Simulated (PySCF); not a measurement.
# C₅H₁₁N: NMR shifts, electronic excitations and K edges in gas and solvents, part 2 of 2

PySCF 2.14.0. Atoms count from 0. Earlier steps stand in the parts before.

### 7 Excited states and response: CAM-B3LYP/def2-SVPD

The job: settings as JSON, then the geometry in Å.

```
{"job": {"kind": "uv", "xc": "CAM-B3LYP", "basis": "def2-SVPD", "dynamic": true, "nstates": 6, "ntriplets": 0}, "charge": 0, "multiplicity": 1}
N      2.179943     0.012459     0.036541
C      0.842130    -0.107082     0.590370
C      0.059815    -1.275585    -0.060394
C     -1.106275    -0.637169    -0.815971
C     -1.456043     0.570531     0.049783
C     -0.082911     1.127932     0.414289
H      2.120521     0.239920    -0.956388
H      2.669557     0.793469     0.470708
H      0.969826    -0.315142     1.665502
H     -0.330866    -1.945165     0.722048
H      0.725769    -1.882580    -0.691079
H     -0.776911    -0.291991    -1.812042
H     -1.949964    -1.325036    -0.978357
H     -2.108680     1.302636    -0.450484
H     -1.984038     0.233328     0.959064
H     -0.094072     1.785817     1.297313
H      0.304851     1.729258    -0.427083
```

With the program's defaults for keys left out, this is: TDDFT CAM-B3LYP/def2-SVPD, vertical, gas phase, core orbitals frozen in the response.

Log:

```text
coarse grid: 13312 points
cycle   1  E = -251.5087130609  dE =  7.102e-01  |g| = 3.709e-01  |ddm| = 6.633e+00
cycle   2  E = -251.5193399769  dE = -1.063e-02  |g| = 3.436e-01  |ddm| = 2.794e+00
cycle   3  E = -251.5456942056  dE = -2.635e-02  |g| = 3.831e-02  |ddm| = 1.366e+00
cycle   4  E = -251.5459973354  dE = -3.031e-04  |g| = 1.573e-02  |ddm| = 1.985e-01
cycle   5  E = -251.5460508040  dE = -5.347e-05  |g| = 5.151e-03  |ddm| = 3.891e-02
cycle   6  E = -251.5460572222  dE = -6.418e-06  |g| = 7.175e-04  |ddm| = 2.430e-02
final grid: 126128 points
cycle   7  E = -251.5935254400  dE = -4.007e-05  |g| = 3.815e-03  |ddm| = 9.678e-02
cycle   8  E = -251.5935256137  dE = -1.737e-07  |g| = 3.872e-03  |ddm| = 2.215e-02
cycle   9  E = -251.5935293088  dE = -3.695e-06  |g| = 1.320e-04  |ddm| = 8.649e-03
cycle  10  E = -251.5935293153  dE = -6.536e-09  |g| = 6.180e-05  |ddm| = 1.249e-03
cycle  11  E = -251.5935293162  dE = -8.957e-10  |g| = 2.166e-05  |ddm| = 1.531e-04
converged SCF energy = -251.5935293162

Static polarisability (au): isotropic 66.664, principal 61.012 67.312 71.667

Singlet excitations
state   eV       nm        f      main configurations
  1   6.3255    196.0   0.02614   H->L 0.65, H->L+1 0.29
  2   7.1670    173.0   0.00346   H->L+2 0.85
  3   7.3751    168.1   0.00406   H->L+1 0.50, H->L 0.28, H->L+6 0.11
  4   7.8378    158.2   0.00379   H->L+3 0.79, H->L+5 0.11
  5   8.4279    147.1   0.02060   H->L+4 0.30, H->L+5 0.20, H->L+7 0.15
  6   8.5745    144.6   0.01455   H->L+4 0.49, H->L+6 0.11, H->L+1 0.09
```

Wall time 41 s (1 thread of Intel Xeon Platinum 8259CL at 2.50GHz, shared host); peak memory 0.98 GiB.

The orbitals next to the gap, with their largest atomic shares:

```csv
orbital,eV,atoms
HOMO−3,-10.81,"C2 24 %, C1 19 %, C3 12 %"
HOMO−2,-10.54,"C4 22 %, C3 15 %, C5 13 %"
HOMO−1,-10.40,"C2 19 %, C1 19 %, C3 13 %"
HOMO,-8.19,"N0 58 %, C1 10 %, C5 10 %"
LUMO,1.34,"C5 11 %, C3 9 %, C4 8 %"
LUMO+1,1.94,"H7 15 %, C4 11 %, H14 10 %"
LUMO+2,1.97,"H8 16 %, H11 14 %, C3 8 %"
```

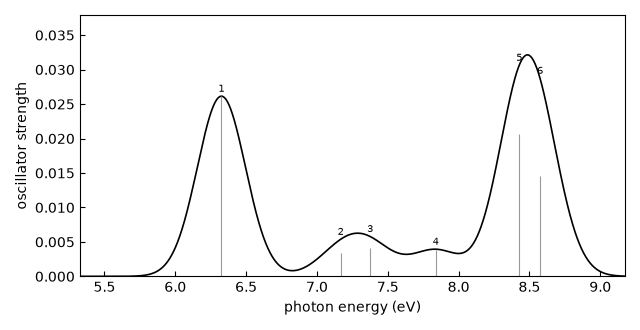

Absorption spectrum from the 6 singlet states computed; above the last one it falls off for lack of states. Lines are broadened to a width of 0.40 eV (Gaussian).

Ground-state properties from the same run:

| property | computed |
| --- | --- |
| dipole moment (D) | 1.35 |
| polarisability (Å³) | 9.88 |
| HOMO–LUMO gap (eV) | 9.53 |
| −ε(HOMO) (eV) | 8.19 |
| C6 with itself (au) | 2014 |

### 8 Excited states and response: CAM-B3LYP/def2-SVPD in chloroform

The job, as its differences from that of step 7:

```diff
@@ -1,2 +1,2 @@
-{"job": {"kind": "uv", "xc": "CAM-B3LYP", "basis": "def2-SVPD", "dynamic": true, "nstates": 6, "ntriplets": 0}, "charge": 0, "multiplicity": 1}
+{"job": {"kind": "uv", "xc": "CAM-B3LYP", "basis": "def2-SVPD", "solvent": "chloroform", "nstates": 6, "ntriplets": 0}, "charge": 0, "multiplicity": 1}
 N      2.179943     0.012459     0.036541
```

Method: TDDFT CAM-B3LYP/def2-SVPD, vertical, IEF-PCM chloroform (non-equilibrium linear response), core orbitals frozen in the response.

Log:

```text
coarse grid: 13312 points
cycle   1  E = -251.5154678913  dE =  7.038e-01  |g| = 3.596e-01  |ddm| = 6.638e+00
cycle   2  E = -251.5267075717  dE = -1.124e-02  |g| = 3.262e-01  |ddm| = 3.012e+00
cycle   3  E = -251.5503443874  dE = -2.364e-02  |g| = 3.621e-02  |ddm| = 1.370e+00
cycle   4  E = -251.5506283400  dE = -2.840e-04  |g| = 1.490e-02  |ddm| = 2.638e-01
cycle   5  E = -251.5506764099  dE = -4.807e-05  |g| = 4.991e-03  |ddm| = 3.810e-02
cycle   6  E = -251.5506827605  dE = -6.351e-06  |g| = 6.237e-04  |ddm| = 3.803e-02
final grid: 126128 points
cycle   7  E = -251.5981261004  dE = -4.022e-05  |g| = 3.659e-03  |ddm| = 9.746e-02
cycle   8  E = -251.5981264861  dE = -3.858e-07  |g| = 3.600e-03  |ddm| = 2.270e-02
cycle   9  E = -251.5981296735  dE = -3.187e-06  |g| = 1.338e-04  |ddm| = 9.383e-03
cycle  10  E = -251.5981296799  dE = -6.412e-09  |g| = 7.402e-05  |ddm| = 1.373e-03
cycle  11  E = -251.5981296811  dE = -1.210e-09  |g| = 2.172e-05  |ddm| = 1.875e-04
cycle  12  E = -251.5981296812  dE = -1.232e-10  |g| = 3.666e-06  |ddm| = 1.893e-04
converged SCF energy = -251.5981296812

Static polarisability (au): isotropic 82.769, principal 77.404 83.753 87.148

Singlet excitations
state   eV       nm        f      main configurations
  1   6.5240    190.0   0.03759   H->L 0.62, H->L+1 0.25
  2   7.3673    168.3   0.00342   H->L+2 0.72, H->L+1 0.14
  3   7.5541    164.1   0.00834   H->L+1 0.41, H->L 0.30, H->L+6 0.10
  4   7.9782    155.4   0.00406   H->L+3 0.82, H->L+5 0.10
  5   8.5536    144.9   0.03587   H->L+4 0.54, H->L+7 0.14, H->L+5 0.11
  6   8.6994    142.5   0.01270   H->L+4 0.20, H->L+6 0.16, H->L+5 0.10
```

Run time: 45 s. Hardware: 1 thread of Intel Xeon Platinum 8259CL at 2.50GHz, shared host; peak memory 1 GiB.

In short: HOMO -8.22 eV, LUMO 1.51 eV; lowest singlet 6.52 eV.

### 9 TDDFT and polarisability: CAM-B3LYP/def2-SVPD in cyclohexane

The job, as its differences from that of step 8:

```diff
@@ -1,2 +1,2 @@
-{"job": {"kind": "uv", "xc": "CAM-B3LYP", "basis": "def2-SVPD", "solvent": "chloroform", "nstates": 6, "ntriplets": 0}, "charge": 0, "multiplicity": 1}
+{"job": {"kind": "uv", "xc": "CAM-B3LYP", "basis": "def2-SVPD", "solvent": "cyclohexane", "nstates": 6, "ntriplets": 0}, "charge": 0, "multiplicity": 1}
 N      2.179943     0.012459     0.036541
```

Level: TDDFT CAM-B3LYP/def2-SVPD, vertical, IEF-PCM cyclohexane (non-equilibrium linear response), core orbitals frozen in the response.

Log:

```text
coarse grid: 13312 points
cycle   1  E = -251.5124571981  dE =  7.067e-01  |g| = 3.643e-01  |ddm| = 6.636e+00
cycle   2  E = -251.5234681587  dE = -1.101e-02  |g| = 3.331e-01  |ddm| = 2.908e+00
cycle   3  E = -251.5481587962  dE = -2.469e-02  |g| = 3.707e-02  |ddm| = 1.370e+00
cycle   4  E = -251.5484499153  dE = -2.911e-04  |g| = 1.504e-02  |ddm| = 2.271e-01
cycle   5  E = -251.5484984369  dE = -4.852e-05  |g| = 5.092e-03  |ddm| = 3.654e-02
cycle   6  E = -251.5485048235  dE = -6.387e-06  |g| = 6.445e-04  |ddm| = 3.009e-02
final grid: 126128 points
cycle   7  E = -251.5959595995  dE = -4.016e-05  |g| = 3.725e-03  |ddm| = 9.705e-02
cycle   8  E = -251.5959598942  dE = -2.947e-07  |g| = 3.718e-03  |ddm| = 2.259e-02
cycle   9  E = -251.5959632966  dE = -3.402e-06  |g| = 1.312e-04  |ddm| = 8.975e-03
cycle  10  E = -251.5959633032  dE = -6.501e-09  |g| = 6.486e-05  |ddm| = 1.348e-03
cycle  11  E = -251.5959633041  dE = -9.450e-10  |g| = 2.245e-05  |ddm| = 1.405e-04
converged SCF energy = -251.5959633041

Static polarisability (au): isotropic 74.878, principal 68.957 75.774 79.902

Singlet excitations
state   eV       nm        f      main configurations
  1   6.4203    193.1   0.03500   H->L 0.63, H->L+1 0.28
  2   7.2683    170.6   0.00402   H->L+2 0.81
  3   7.4655    166.1   0.00648   H->L+1 0.46, H->L 0.29, H->L+6 0.11
  4   7.9101    156.7   0.00428   H->L+3 0.80, H->L+5 0.10
  5   8.4911    146.0   0.03195   H->L+4 0.42, H->L+5 0.15, H->L+7 0.15
  6   8.6369    143.6   0.01587   H->L+4 0.35, H->L+6 0.14, H->L+1 0.11
```

Run time: 38 s. Hardware: 1 thread of Intel Xeon Platinum 8259CL at 2.50GHz, shared host; peak memory 1 GiB.

This run: HOMO -8.19 eV, LUMO 1.44 eV; lowest singlet 6.42 eV.

### 10 Core excitations: BHandHLYP/aug-pcX-1+pcseg-1

The job, as its differences from that of step 9:

```diff
@@ -1,2 +1,2 @@
-{"job": {"kind": "uv", "xc": "CAM-B3LYP", "basis": "def2-SVPD", "solvent": "cyclohexane", "nstates": 6, "ntriplets": 0}, "charge": 0, "multiplicity": 1}
+{"job": {"kind": "xas", "xc": "BHandHLYP", "basis": {"default": "aug-pcX-1", "H": "pcseg-1"}}, "charge": 0, "multiplicity": 1}
 N      2.179943     0.012459     0.036541
```

With the program's defaults for keys left out, this is: core-valence-separated TDA BHandHLYP/aug-pcX-1 H:pcseg-1, K edges, non-relativistic, gas phase.

Log:

```text
coarse grid: 13312 points
cycle   1  E = -251.6270213659  dE =  7.450e-01  |g| = 3.710e-01  |ddm| = 4.702e+00
cycle   2  E = -251.6464958576  dE = -1.947e-02  |g| = 2.818e-01  |ddm| = 1.000e+00
cycle   3  E = -251.6633775922  dE = -1.688e-02  |g| = 5.368e-02  |ddm| = 4.253e-01
cycle   4  E = -251.6639805581  dE = -6.030e-04  |g| = 1.336e-02  |ddm| = 8.122e-02
cycle   5  E = -251.6640168070  dE = -3.625e-05  |g| = 4.554e-03  |ddm| = 2.294e-02
cycle   6  E = -251.6640214406  dE = -4.634e-06  |g| = 7.552e-04  |ddm| = 6.566e-03
final grid: 126128 points
cycle   7  E = -251.7075594100  dE = -7.424e-05  |g| = 3.628e-03  |ddm| = 6.789e-02
cycle   8  E = -251.7075597206  dE = -3.106e-07  |g| = 3.280e-03  |ddm| = 1.114e-02
cycle   9  E = -251.7075622985  dE = -2.578e-06  |g| = 2.155e-04  |ddm| = 5.005e-03
cycle  10  E = -251.7075623111  dE = -1.262e-08  |g| = 5.476e-05  |ddm| = 6.494e-04
cycle  11  E = -251.7075623118  dE = -6.595e-10  |g| = 2.082e-05  |ddm| = 9.100e-05
converged SCF energy = -251.7075623118

C K edge
   eV          f      from atoms
  285.275   0.01566   C5
  285.361   0.01571   C2
  285.374   0.01324   C3
  285.395   0.01248   C4
  285.633   0.02190   C5
  285.775   0.01283   C3
  285.787   0.02231   C2
  285.796   0.03237   C4
  286.120   0.02301   C1
  286.326   0.00316   C5
  286.523   0.00524   C2
  286.545   0.00310   C4
  286.552   0.00196   C2
  286.571   0.00355   C3
  286.657   0.00160   C3
  286.662   0.00151   C4
  286.681   0.00170   C5
  287.035   0.00474   C2
  287.050   0.00391   C1
  287.155   0.00798   C5
  287.193   0.00573   C3
  287.264   0.00329   C2
  287.291   0.00684   C4
  287.320   0.00700   C1

N K edge
   eV          f      from atoms
  399.127   0.01557   N0
  399.960   0.03264   N0
  400.880   0.00454   N0
  401.107   0.00225   N0
  401.558   0.00999   N0
  401.793   0.00204   N0
  401.865   0.00195   N0
  401.932   0.00499   N0
```

It took 34 s on 1 thread of Intel Xeon Platinum 8259CL at 2.50GHz, shared host; peak memory 1.1 GiB.

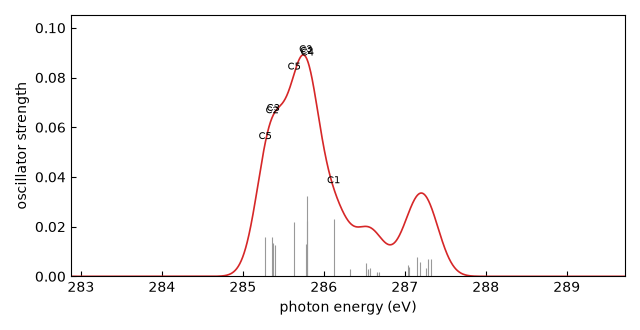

The C K edge. Lines are broadened to a width of 0.40 eV (Gaussian).

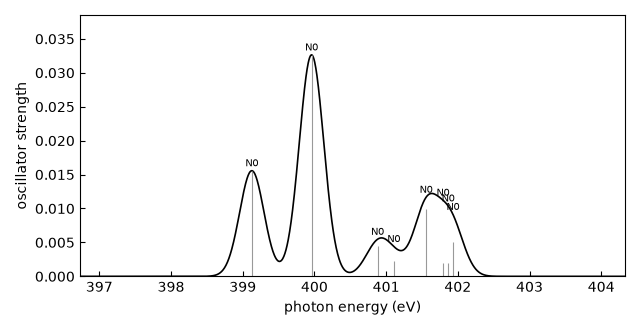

The N K edge. Lines are broadened to a width of 0.40 eV (Gaussian).

### 11 Comparing the runs: NMR shifts

Shifts (ppm) of some atoms, chosen among heavy atoms and hydrogens apart, means over like atoms, with basis size and wall time:

| run | C1 | C2 | C3 | H8 | H9 | H6 | N0 | functions | time |
| --- | --- | --- | --- | --- | --- | --- | --- | --- | --- |
| PBE0/pcSseg-1 in chloroform | 54.6 | 41.4 | 30.1 | 3.09 | 1.99 | 0.50 | 60.4 | 157 | 25 s |
| PBE0/pcSseg-1 in cyclohexane | 54.4 | 41.4 | 30.0 | 3.09 | 1.99 | 0.38 | 61.4 | 157 | 22 s |
| WP04/pcSseg-1 in chloroform | 58.1 | 42.3 | 32.1 | 2.91 | 1.85 | 0.66 | 55.8 | 157 | 23 s |
| wB97X-D/pcSseg-1 in chloroform | 54.1 | 41.1 | 29.7 | 3.03 | 1.96 | 0.50 | 57.3 | 157 | 29 s |
| measured | 53.4 | 36.4 | 24.0 | – | – | – | – | – | – |

Measured: solution, not stated per compound (mostly CDCl3 or CCl4); Pretsch, Buehlmann, Badertscher, Structure Determination of Organic Compounds, 4th ed. (2009).

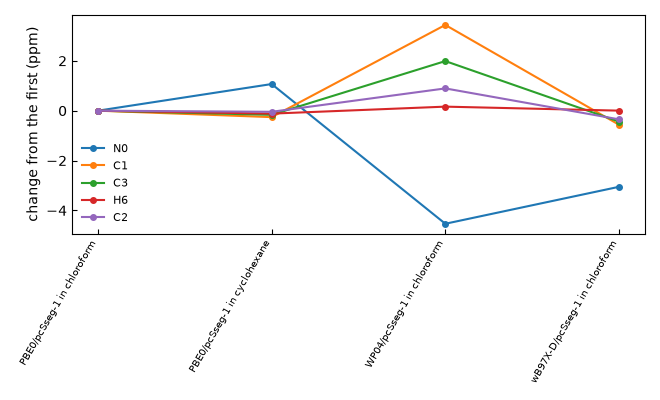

How five of the tabulated atoms move from run to run.

### 12 Run by run: electronic excitations

Excitations and ground-state properties, with basis size and wall time:

```csv
run,lowest singlet (eV),brightest (eV),f,gap (eV),α (Å³),μ (D),functions,time
CAM-B3LYP/def2-SVPD,6.33,6.33,0.026,9.53,9.88,1.35,208,41 s
CAM-B3LYP/def2-SVPD in chloroform,6.52,6.52,0.038,9.73,12.27,1.71,208,45 s
CAM-B3LYP/def2-SVPD in cyclohexane,6.42,6.42,0.035,9.64,11.10,1.53,208,38 s
```

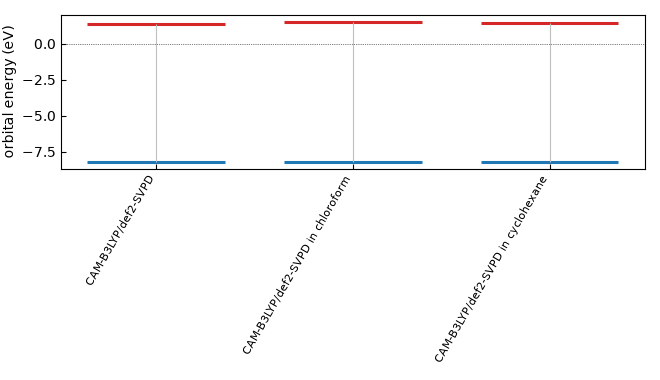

HOMO (blue) and LUMO (red) run by run.

The continuum's effect on the ground state:

```
    solvent     ε  polarisation energy (Eh)  μ (D)
cyclohexane  2.02                   -0.0026   1.53
 chloroform  4.71                   -0.0052   1.71
```

### 13 Results

The summary covers parts 1 to 2.

| quantity | value |
| --- | --- |
| point group | C1 |
| rotational constants (main isotopes) | 5.94, 3.12, 2.40 GHz |
| ¹³C shifts against TMS (PBE0/pcSseg-1, chloroform, means over atoms taken as alike) | 54.6, 41.4, 30.1 ppm |
| ¹H shifts against TMS (PBE0/pcSseg-1, chloroform, means over atoms taken as alike) | 3.09, 1.99, 1.53, 1.35, 1.05, 0.50 ppm |
| ¹⁵N shifts against NH3 (PBE0/pcSseg-1, chloroform) | 60.4 ppm |
| measured, and computed on the same scale | C1 δ 53.4, 54.6; C2 δ 36.4, 41.4; C3 δ 24.0, 30.1 ppm |
| lowest singlet (CAM-B3LYP/def2-SVPD) | 6.33 eV (196 nm), f = 0.026 |
| C K edge | first line 285.27 eV, strongest 285.80 eV (f = 0.032) |
| N K edge | first line 399.13 eV, strongest 399.96 eV (f = 0.033) |
| range of the shift of N0 (PBE0/pcSseg-1 runs) | 60.4 to 61.4 ppm |
| range of the lowest singlet | 6.33 to 6.52 eV |

C1 (sp3 CH bonded to N) lies farthest downfield among carbon, at 54.6 ppm; pulled downfield by the heteroatom. Vibration and temperature are missing from the calculation, and it holds one conformer, so part of the miss against the measured shifts is not the functional's. The first singlet state (HOMO→LUMO 0.65, HOMO→LUMO+1 0.29) lies at 6.33 eV and is weak. At the C edge the strongest single line lifts a 1s electron of C4 into several orbitals, led by LUMO+2 (weight 0.24), 0.5 eV above the first line. Absolute edge energies from this method are off by several eV; spacings are better. At one level, PBE0/pcSseg-1: Across the 2 runs the shift of N0 moves most, between 60.4 (PBE0/pcSseg-1 in chloroform) and 61.4 ppm (PBE0/pcSseg-1 in cyclohexane). The continuum holds electrostatics alone: no hydrogen bonds to the solvent, and the gas-phase geometry is kept.
